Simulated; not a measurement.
## The substitutional impurity Te_N in AlN (F-43m) at charge −1

Wanted: the geometry of Te_N at charge −1 in AlN (F-43m), and the states that it brings. We take a cell of 54 host atoms with 1 N taken out and 1 Te put in.

Method: plane-wave PAW DFT, r2SCAN; relaxation and single points of a defect supercell at fixed charge in a uniform background.

### Step 1. Set-up

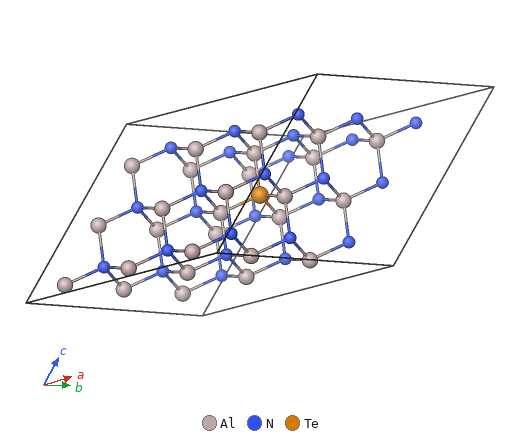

The cell as given, from a free direction (aluminium light grey, nitrogen blue, tellurium orange).

The cell holds 54 atoms: 27 Al, 26 N and 1 Te. Cell: a = 9.269 Å, b = 9.269 Å, c = 9.269 Å, α = 60.0°, β = 60.0°, γ = 60.0°. It derives from AlN (space group F-43m). Nearest the centre at fractional (0.417, 0.417, 0.417): Te28 at 0.00 Å, Al29 at 1.89 Å, Al45 at 1.89 Å, Al33 at 1.89 Å, Al27 at 1.89 Å, N30 at 3.09 Å, N24 at 3.09 Å, N12 at 3.09 Å. The cell carries charge −1.

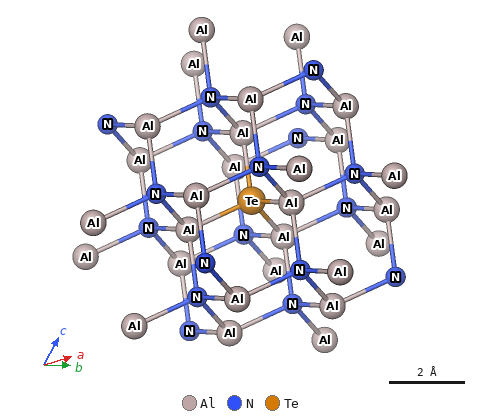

The atoms within 5 Å of the centre.

Structure file:

```xyz
54
Lattice="0.0000 6.5542 6.5542 6.5542 0.0000 6.5542 6.5542 6.5542 0.0000" Properties=species:S:1:pos:R:3 pbc="T T T"
Al    0.0000    0.0000    0.0000
N     1.0924    1.0924    1.0924
Al    2.1847    2.1847    0.0000
N     3.2771    3.2771    1.0924
Al    4.3695    4.3695    0.0000
N     5.4618    5.4618    1.0924
Al    2.1847    0.0000    2.1847
N     3.2771    1.0924    3.2771
Al    4.3695    2.1847    2.1847
N     5.4618    3.2771    3.2771
Al    6.5542    4.3695    2.1847
N     7.6466    5.4618    3.2771
Al    4.3695    0.0000    4.3695
N     5.4618    1.0924    5.4618
Al    6.5542    2.1847    4.3695
N     7.6466    3.2771    5.4618
Al    8.7389    4.3695    4.3695
N     9.8313    5.4618    5.4618
Al    0.0000    2.1847    2.1847
N     1.0924    3.2771    3.2771
Al    2.1847    4.3695    2.1847
N     3.2771    5.4618    3.2771
Al    4.3695    6.5542    2.1847
N     5.4618    7.6466    3.2771
Al    2.1847    2.1847    4.3695
N     3.2771    3.2771    5.4618
Al    4.3695    4.3695    4.3695
Te    5.4618    5.4618    5.4618
Al    6.5542    6.5542    4.3695
N     7.6466    7.6466    5.4618
Al    4.3695    2.1847    6.5542
N     5.4618    3.2771    7.6466
Al    6.5542    4.3695    6.5542
N     7.6466    5.4618    7.6466
Al    8.7389    6.5542    6.5542
N     9.8313    7.6466    7.6466
Al    0.0000    4.3695    4.3695
N     1.0924    5.4618    5.4618
Al    2.1847    6.5542    4.3695
N     3.2771    7.6466    5.4618
Al    4.3695    8.7389    4.3695
N     5.4618    9.8313    5.4618
Al    2.1847    4.3695    6.5542
N     3.2771    5.4618    7.6466
Al    4.3695    6.5542    6.5542
N     5.4618    7.6466    7.6466
Al    6.5542    8.7389    6.5542
N     7.6466    9.8313    7.6466
Al    4.3695    4.3695    8.7389
N     5.4618    5.4618    9.8313
Al    6.5542    6.5542    8.7389
N     7.6466    7.6466    9.8313
Al    8.7389    8.7389    8.7389
N     9.8313    9.8313    9.8313
```

The host's dielectric constants go in as inputs: 4.64 for the electrons alone, 8.51 with the ions, computed on the host (DFPT, PBEsol, on the r2SCAN cell), and a cell off the functional's own equilibrium shifts the ionic part.

The cell's shortest repeat is 9.3 Å.

### Step 2. Relaxing the atoms, r2SCAN

Each atom starts 0.05 Å or so off its site in a random direction: a symmetric start keeps its symmetry, and would miss off-centre moves and Jahn–Teller distortions. Forces are taken at one point at (¼, ¼, ¼). The cell holds 1 electron more than the neutral one, with a uniform background that keeps it neutral on the whole.

Contents of qm1.relax/input.yaml:

```yaml
crystal:
  lattice:
    - [0.0, 2.18472995, 2.18472995]
    - [2.18472995, 0.0, 2.18472995]
    - [2.18472995, 2.18472995, 0.0]
  atoms:
    - { symbol: Al, position: [0.0, 0.0, 0.0] }
    - { symbol: "N", position: [0.25, 0.25, 0.25] }
  supercell: [3, 3, 3]
  defects: [{ substitution: { at: 27, symbol: Te } }]
total_charge: -1
basis:
  ecutwfc: 500
  xc_grid: 2
hamiltonian:
  xc: r2scan
  pseudopotentials: { kind: paw, paw: { folder: soft_1 } }
kpoints:
  mp_grid: { grid: [1, 1, 1], shift: [0.25, 0.25, 0.25] }
scf:
  occupations: { method: fixed }
  max_iter: 100
output:
  forces: true
  charged_corrections: { epsilon: 4.64, static_epsilon: 8.51 }
relax:
  f_tol: 0.02
  max_steps: 80
  random_displacement: { amplitude: 0.05, seed: 6508 }
checkpoint:
  write: "../qm1.relax.run"
  compress: false
  write_wavefunctions: true
  write_every: 100000
```

Launch:

```sh
> dft run input.yaml --threads 4 --pin off --max-ram 7536MiB --backend cpu --events-out ev --progress --plain --runs-dir out
```

Numbers of over 12 decimals in the logs are rounded to 6 here.

The program printed:

```text
[... repeated set-up lines and file paths are left out, and long positions are rounded to six places ...]
Engine: dft, x86_64-unknown-linux-gnu
Pseudopotentials: kind: paw
Pseudopotential: Al, paw, valence charge 3, recommended cutoff 500 eV (meta_gga), soft_1/Al.paw
Pseudopotential: N, paw, valence charge 5, recommended cutoff 500 eV (meta_gga), soft_1/N.paw
Pseudopotential: Te, paw, valence charge 16, recommended cutoff 500 eV (meta_gga), soft_1/Te.paw
Functional definition: r2SCAN
  parameter k0 = 0.174
  parameter k1 = 0.065
  parameter a1 = 4.9479
  exchange = r2scan_x(k0 = k0, k1 = k1, a1 = a1)
  correlation = r2scan_c
Crystal: 54 atoms, lattice volume = 563.102 Å³
Basis set: ecut = 500 eV, 14331 PW (Γ), exchange–correlation on 144×144×144 points (8 copies of the dense FFT grid, shifted against one another)
Bands: 168, of which v1, the nominal top of the filled ones, is band 114 counted from 1 (113 counted from 0)
Symmetry: 1 space group operations
k-points: 1
Non-local potential: Al, projectors of the file, l = 0: 2, l = 1: 2, l = 2: 1
Non-local potential: N, projectors of the file, l = 0: 2, l = 1: 2, l = 2: 1
Non-local potential: Te, projectors of the file, l = 0: 2, l = 1: 2, l = 2: 2, l = 3: 1
PAW form: soft (Blöchl's): semilocal exchange-correlation on the pseudo side does not see the compensation charge
PAW frozen core: Al, regenerated for the run's functional (the file was generated under x = pbe(κ = 0.804, μ = 0.219515), c = pbe(β = 0.066725))
PAW frozen core: N, regenerated for the run's functional (the file was generated under x = pbe(κ = 0.804, μ = 0.219515), c = pbe(β = 0.066725))
PAW frozen core: Te, regenerated for the run's functional (the file was generated under x = pbe(κ = 0.804, μ = 0.219515), c = pbe(β = 0.066725))
PAW one-centre angular grid: Al, 302 points (default); XC on 160 Gauss nodes
PAW one-centre angular grid: N, 302 points (default); XC on 160 Gauss nodes
PAW one-centre angular grid: Te, 590 points (default); XC on 160 Gauss nodes
Initial density: superposition of atomic densities (chi_scale 0.1, normalization cell, long waves kept (reshape's long-wave potential 0.37 eV rms))
Initial wavefunctions: pseudopotential atomic-orbital guess
Functional: x = r2scan, c = r2scan; τ floored in thin density (d = 2e-4 eV/Å³)
SCF iter   1: F=—  HF=-31660.160098 eV  |F-HF|=—  |Δ(HF+E_count)|=         —  Δρ=1.26e-1  dr2=1.15e2  dr2_τ=1.36e1  ethr=3.10e-3  ⟨swp⟩=6.0  Hψ=581  notcnv=0  defer=52
preconditioner: auto → Resta (q_TF=auto, 2.347 Å⁻¹)  ε∞=3.3  [insulator: Δε(μ)=0.142 eV  Ē_g=15.178 eV  n_scr=112 (ndim 8)  ℏωp=23.1 eV  f_vac=0.000  ε∞_Penn≈3.3]
SCF iter   2: F=—  HF=-31634.022012 eV  |F-HF|=—  |Δ(HF+E_count)|=    2.61e1  Δρ=4.69e-2  dr2=1.00e1  dr2_τ=2.32e0  ethr=3.10e-3  ⟨swp⟩=4.0  Hψ=299  notcnv=0  defer=49
SCF iter   3: F=—  HF=-31635.923836 eV  |F-HF|=—  |Δ(HF+E_count)|=    1.90e0  Δρ=2.35e-2  dr2=2.41e0  dr2_τ=1.19e-1  ethr=3.10e-3  ⟨swp⟩=4.0  Hψ=291  notcnv=0  defer=50
SCF iter   4: F=—  HF=-31636.243814 eV  |F-HF|=—  |Δ(HF+E_count)|=   3.20e-1  Δρ=1.03e-2  dr2=1.28e0  dr2_τ=2.46e-2  ethr=1.06e-3  ⟨swp⟩=3.0  Hψ=205  notcnv=0  defer=52
SCF iter   5: F=—  HF=-31636.100532 eV  |F-HF|=—  |Δ(HF+E_count)|=   1.43e-1  Δρ=3.20e-3  dr2=9.72e-2  dr2_τ=1.82e-3  ethr=5.63e-4  ⟨swp⟩=3.0  Hψ=204  notcnv=0  defer=52
SCF iter   6: F=—  HF=-31636.087373 eV  |F-HF|=—  |Δ(HF+E_count)|=   1.32e-2  Δρ=1.66e-3  dr2=2.29e-2  dr2_τ=3.21e-4  ethr=4.26e-5  ⟨swp⟩=3.0  Hψ=232  notcnv=0  defer=52
SCF iter   7: F=—  HF=-31636.088795 eV  |F-HF|=—  |Δ(HF+E_count)|=   1.42e-3  Δρ=1.10e-3  dr2=1.41e-2  dr2_τ=1.65e-4  ethr=1.00e-5  ⟨swp⟩=3.0  Hψ=234  notcnv=0  defer=52
SCF iter   8: F=—  HF=-31636.088608 eV  |F-HF|=—  |Δ(HF+E_count)|=   1.87e-4  Δρ=6.49e-4  dr2=4.65e-3  dr2_τ=9.59e-5  ethr=6.19e-6  ⟨swp⟩=2.0  Hψ=203  notcnv=0  defer=52
SCF iter   9: F=—  HF=-31636.088134 eV  |F-HF|=—  |Δ(HF+E_count)|=   4.73e-4  Δρ=3.57e-4  dr2=1.35e-3  dr2_τ=4.70e-6  ethr=2.04e-6  ⟨swp⟩=1.0  Hψ=168  notcnv=0  defer=52
SCF iter  10: F=—  HF=-31636.088110 eV  |F-HF|=—  |Δ(HF+E_count)|=   2.45e-5  Δρ=2.41e-4  dr2=6.77e-4  dr2_τ=1.70e-6  ethr=5.91e-7  ⟨swp⟩=1.0  Hψ=119  notcnv=0  defer=52
SCF iter  11: F=-31636.088077 eV  HF=-31636.088079 eV  |F-HF|=2.88e-6  |Δ(HF+E_count)|=   3.05e-5  Δρ=3.06e-5  dr2=8.51e-6  dr2_τ=2.84e-7  ethr=4.39e-9  ⟨swp⟩=5.0  Hψ=597  notcnv=0
SCF 1 converged in 11 iterations: F = -31636.088077 eV  dr2 = 8.51e-6
  greatest PAW one-centre occupation: 0.999 electrons in one spin orbital (limit 2), on the Te atom at site 27 (counted from 0), in its partial waves of l = 2
relax step   1: F+E_penalty+E_count = -31636.08807653 eV  Δ(F+E_penalty+E_count) = +0.000e0 eV  max|allowed force component| = 1.398e1 eV/Å  Δτ_max = 0.0000 Å  (11 SCF iters, dr2 threshold 1.00e-5 eV, accepted)
[... the SCF cycles and remarks between the steps are left out from here to the last step ...]
relax step   2: F+E_penalty+E_count = -31647.34589449 eV  Δ(F+E_penalty+E_count) = -1.126e1 eV  max|allowed force component| = 5.745e0 eV/Å  Δτ_max = 0.1998 Å  (6 SCF iters, dr2 threshold 1.00e-4 eV, accepted)
relax step   3: F+E_penalty+E_count = -31651.00567046 eV  Δ(F+E_penalty+E_count) = -3.660e0 eV  max|allowed force component| = 4.045e0 eV/Å  Δτ_max = 0.2000 Å  (7 SCF iters, dr2 threshold 1.00e-4 eV, accepted)
relax step   4: F+E_penalty+E_count = -31653.32438945 eV  Δ(F+E_penalty+E_count) = -2.319e0 eV  max|allowed force component| = 1.013e0 eV/Å  Δτ_max = 0.1985 Å  (6 SCF iters, dr2 threshold 1.00e-4 eV, accepted)
relax step   5: F+E_penalty+E_count = -31653.77556262 eV  Δ(F+E_penalty+E_count) = -4.512e-1 eV  max|allowed force component| = 6.309e-1 eV/Å  Δτ_max = 0.1125 Å  (6 SCF iters, dr2 threshold 6.43e-5 eV, accepted)
relax step   6: F+E_penalty+E_count = -31653.86389954 eV  Δ(F+E_penalty+E_count) = -8.834e-2 eV  max|allowed force component| = 4.275e-1 eV/Å  Δτ_max = 0.0389 Å  (5 SCF iters, dr2 threshold 2.49e-5 eV, accepted)
relax step   7: F+E_penalty+E_count = -31653.89530996 eV  Δ(F+E_penalty+E_count) = -3.141e-2 eV  max|allowed force component| = 2.083e-1 eV/Å  Δτ_max = 0.0431 Å  (4 SCF iters, dr2 threshold 7.09e-5 eV, accepted)
relax step   8: F+E_penalty+E_count = -31653.90342059 eV  Δ(F+E_penalty+E_count) = -8.111e-3 eV  max|allowed force component| = 4.449e-2 eV/Å  Δτ_max = 0.0086 Å  (4 SCF iters, dr2 threshold 1.03e-5 eV, accepted)
SCF iter   1: F=—  HF=-31653.904454 eV  |F-HF|=—  |Δ(HF+E_count)|=         —  Δρ=2.33e-4  dr2=3.68e-4  dr2_τ=1.15e-3  ethr=1.79e-6  ⟨swp⟩=5.0  Hψ=330  notcnv=0  defer=52
SCF iter   2: F=—  HF=-31653.904378 eV  |F-HF|=—  |Δ(HF+E_count)|=   7.59e-5  Δρ=1.23e-4  dr2=9.23e-5  dr2_τ=2.41e-6  ethr=1.61e-7  ⟨swp⟩=3.0  Hψ=292  notcnv=0  defer=52
SCF iter   3: F=—  HF=-31653.904132 eV  |F-HF|=—  |Δ(HF+E_count)|=   2.46e-4  Δρ=3.74e-5  dr2=6.36e-6  dr2_τ=1.45e-6  ethr=4.05e-8  ⟨swp⟩=2.0  Hψ=202  notcnv=0  defer=48
SCF iter   4: F=—  HF=-31653.904132 eV  |F-HF|=—  |Δ(HF+E_count)|=   8.04e-9  Δρ=1.09e-5  dr2=4.94e-7  dr2_τ=4.52e-8  ethr=2.79e-9  ⟨swp⟩=2.0  Hψ=228  notcnv=0  defer=48
SCF iter   5: F=-31653.904132 eV  HF=-31653.904132 eV  |F-HF|=7.09e-10  |Δ(HF+E_count)|=   2.13e-7  Δρ=2.81e-6  dr2=4.23e-8  dr2_τ=4.93e-9  ethr=4.39e-11  ⟨swp⟩=4.0  Hψ=509  notcnv=0
SCF 9 converged in 5 iterations: F = -31653.904132 eV  dr2 = 4.23e-8
relax step   9: F+E_penalty+E_count = -31653.90413194 eV  Δ(F+E_penalty+E_count) = -7.114e-4 eV  max|allowed force component| = 1.164e-2 eV/Å  Δτ_max = 0.0032 Å  (5 SCF iters, accepted)
NSCF: frozen V_eff on 1 k-points
the band table was solved once a step of the walk had ended and its energy, with any forces and stress, was formed, with the checks that follow a solve (986 applications of the Hamiltonian). They found nothing against the state; [...]
iter 1 solved again at ethr=1.86e-11 eV; its pass at ethr=3.10e-3 eV (dr2=4.23e-8 eV) is discarded
SCF iter   1: F=—  HF=-31653.904132 eV  |F-HF|=—  |Δ(HF+E_count)|=         —  Δρ=2.81e-6  dr2=4.23e-8  dr2_τ=4.93e-9  ethr=1.86e-11  ⟨swp⟩=1.0  Hψ=470  notcnv=0
SCF iter   2: F=-31653.904132 eV  HF=-31653.904132 eV  |F-HF|=6.07e-9  |Δ(HF+E_count)|=   4.27e-9  Δρ=1.44e-6  dr2=1.07e-8  dr2_τ=6.89e-10  ethr=1.85e-11  ⟨swp⟩=3.0  Hψ=400  notcnv=0
SCF 10 converged in 2 iterations: F = -31653.904132 eV  dr2 = 1.07e-8
NSCF: frozen V_eff on 1 k-points
the band table was solved once a step of the walk had ended and its energy, with any forces and stress, was formed, with the checks that follow a solve (663 applications of the Hamiltonian). They found nothing against the state; [...]
SCF converged after 2 iterations
Free energy (F): -31653.904132 eV
Harris-Foulkes:  -31653.904132 eV  (|F-HF|=6.07e-9)
Internal energy: -31653.904132 eV  (E = F + TS)
E sigma→0 (E₀):  -31653.904132 eV
Fermi energy:    10.696958 eV
--- Per-component energies (eV) ---
  E_band       = 175.993838
  E_kinetic    = 4366.720187
  E_local      = -7161.181386  (includes V_loc(G=0)·N_el)
  E_nonlocal   = 1223.369699
  E_hartree    = 2941.283778
  E_xc         = -2676.088683
  E_vxc        = -3237.589179  (∫ρ·V_xc dr)
  E_paw        = -20913.173152  (= ΣΔE_a)
  E_vpaw       = -1070.116368  (= ΣTr[D̂ρ^β])
  E_aug_tail   = -0.000042  (compensation charges beyond the density's cutoff)
  E_vtau       = 172.223697  (kinetic-family band-sum trace: ∫τ·v_τ [+ j·A + Jᵃ·Aᵃ] dr)
  E_ewald      = -9432.727803
  E_core_change = -2.106730  (= ΣΔE_core)
  E_smearing   = -0.000000  (= −TS)
  E_closure    = 0.000000  (closes the sum)
  E_deformation_potential = -17.815074  (in the stress; not in F)
  Σ components = -31653.904132   (vs F -31653.904132, Δ=0.00e0)
--- Forces (eV/Å), atoms counted from 1 ---
  atom   1  Al    -0.00262656     0.00309790    -0.00378293
  atom   2  N      0.00412411    -0.00308285    -0.00278776
  [... 9 atoms left out ...]
  atom  12  N     -0.00542057    -0.00115687     0.00149851
  [... 3 atoms left out ...]
  atom  16  N     -0.00251914     0.00535123     0.00239539
  [... 10 atoms left out ...]
  atom  27  Al     0.00286202     0.00962980    -0.00222443
  atom  28  Te     0.01004485    -0.00169124    -0.00390984
  atom  29  Al    -0.00425255    -0.00509272    -0.00056989
  atom  30  N     -0.00050537     0.00148207     0.00050991
  [... 2 atoms left out ...]
  atom  33  Al     0.00188445    -0.00087161    -0.00632536
  atom  34  N     -0.00022590     0.00069422    -0.00205707
  [... 10 atoms left out ...]
  atom  45  Al    -0.00170273    -0.00191515    -0.00920760
  atom  46  N      0.00184774     0.00546768    -0.00210989
  [... 8 atoms left out ...]
  max |Σ_I F_I| component: 1.23e-2 eV/Å
--- Charged-cell corrections in eV (Makov–Payne, q = -1.000 e, ε = 8.510) ---
  F (periodic)     = -31653.904132  (uncorrected; the corrections below are reported, never added to it)
  E_corr1          = +0.295917  (monopole, q²α_M/2εL)
  F Makov-Payne    = -31653.608215  (F + E_corr1; no measured alignment; for a localised charge, not one spread in a band: unchecked)
  no potential alignment in this run, which stands beside a crystal: run the host's input off dft write-host-input, and read the two finished runs by dft place-levels (neither reads a slab, a wire or a sheet, whose cell leaves a vacuum)
--- Band table (eV) ---
  k-point 0: bands = ["-27.6688", "-27.6627", "-27.6385", "-27.6159", [... 160 left out ...] "18.8613", "18.8964", "19.0139", "19.1886"]
--- Relaxed structure (9 steps of the walk, 9 accepted, 0 SCFs on fresh bases) ---
  F+E_penalty+E_count = -31653.90413194 eV   max|allowed force component| = 1.164e-2 eV/Å
  atoms:
    - { symbol: Al, position: [-0.001068, 0.002857, -0.001995] }
    - { symbol: N, position: [0.074780, 0.095602, 0.073792] }
    [... 9 atoms left out ...]
    - { symbol: N, position: [0.077836, 0.416707, 0.755561] }
    [... 3 atoms left out ...]
    - { symbol: N, position: [0.070845, 0.747428, 0.424615] }
    [... 10 atoms left out ...]
    - { symbol: Al, position: [0.316995, 0.307302, 0.316081] }
    - { symbol: Te, position: [0.414318, 0.424649, 0.413336] }
    - { symbol: Al, position: [0.317346, 0.307806, 0.724419] }
    - { symbol: N, position: [0.416971, 0.417233, 0.755696] }
    [... 2 atoms left out ...]
    - { symbol: Al, position: [0.307657, 0.744545, 0.306747] }
    - { symbol: N, position: [0.424782, 0.747031, 0.423851] }
    [... 10 atoms left out ...]
    - { symbol: Al, position: [0.725348, 0.307783, 0.316468] }
    - { symbol: N, position: [0.756608, 0.417237, 0.416047] }
    [... 8 atoms left out ...]
```

It took 1.8 min on 4 threads of Intel Xeon Platinum 8259CL at 2.50GHz (Skylake/Cascade Lake), shared host; peak memory 1.3 GiB.

The steps of the relaxation:

| step | energy less that of the first step (eV) | largest force component (eV/Å) |
| --- | --- | --- |
| 1 | 0.0000 | 13.9790 |
| 2 | -11.2578 | 5.7449 |
| 3 | -14.9176 | 4.0447 |
| 4 | -17.2363 | 1.0126 |
| 5 | -17.6875 | 0.6309 |
| 6 | -17.7758 | 0.4275 |
| 7 | -17.8072 | 0.2083 |
| 8 | -17.8153 | 0.0445 |
| 9 | -17.8161 | 0.0116 |

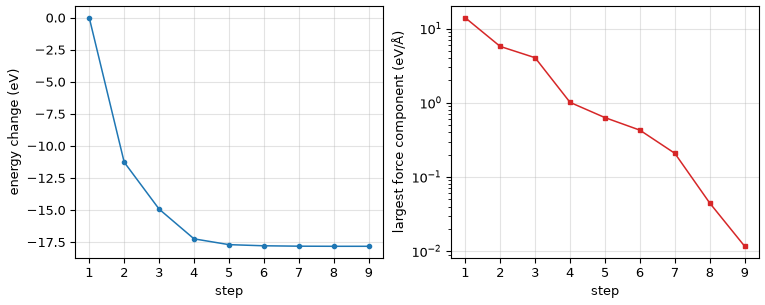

Energy and largest force along the relaxation.

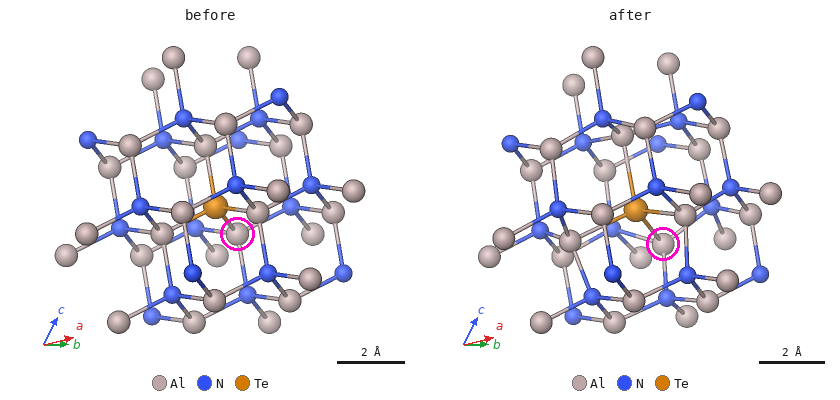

Before and after: the atoms that start within 5 Å of the centre. Al33, which moves most, is ringed if it is among them.

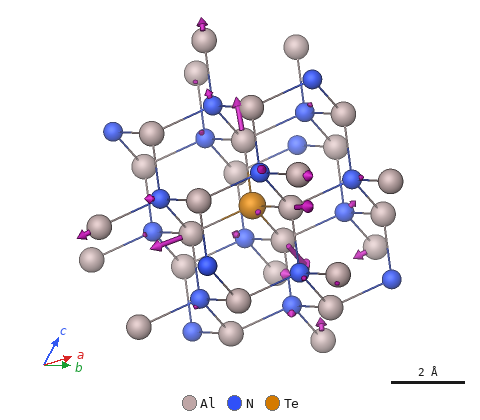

Displacements in the relaxation from the typed sites near the centre, exaggerated, the mean shift taken out; the longest in the cell stands for 0.59 Å.

The atoms that moved most (Å, from the sites as typed, ahead of the random displacement, the mean shift of all atoms taken out):

| atom | dx | dy | dz | length |
| --- | --- | --- | --- | --- |
| Al33 | 0.341 | -0.342 | 0.341 | 0.591 |
| Al27 | -0.279 | -0.220 | -0.279 | 0.451 |
| Al45 | -0.273 | 0.274 | 0.216 | 0.443 |
| Al29 | 0.216 | 0.274 | -0.273 | 0.443 |
| Al21 | -0.105 | -0.120 | -0.105 | 0.191 |
| Al19 | 0.113 | 0.102 | -0.104 | 0.184 |
| Al3 | -0.104 | 0.101 | 0.114 | 0.184 |
| N22 | -0.097 | -0.009 | -0.097 | 0.138 |

The largest force component ends at 0.0116 eV/Å, within the tolerance of 0.02 eV/Å. The energy fell by 17.82 eV, counted from the randomly displaced start.

Neighbours of Te28 at the end:

| atom | distance (Å) |
| --- | --- |
| Al45 | 2.356 |
| Al29 | 2.357 |
| Al27 | 2.363 |
| Al33 | 2.421 |
| N34 | 3.088 |
| N32 | 3.089 |
| N16 | 3.091 |
| N26 | 3.140 |
| N10 | 3.141 |
| N44 | 3.145 |
| N12 | 3.146 |
| N46 | 3.151 |
| N30 | 3.152 |

(Continued in part 2 of 2.)

[Logs are printed without paths, hosts, clocks, repeated set-up lines and the standing remarks that a program may print on its own settings, such as how far it seeks lower states.]

[Hosts, paths, dates, database ids (printed as entryN), source tags and the programs' standing remarks are cut or masked in the printed files.]

[A defect's name tells the site on which it was built; relaxed atoms can leave that site.]

[For some hosts the program warned that the k-mesh of the response run may be too coarse for force constants and the static dielectric constant; such warnings are not shown here.]
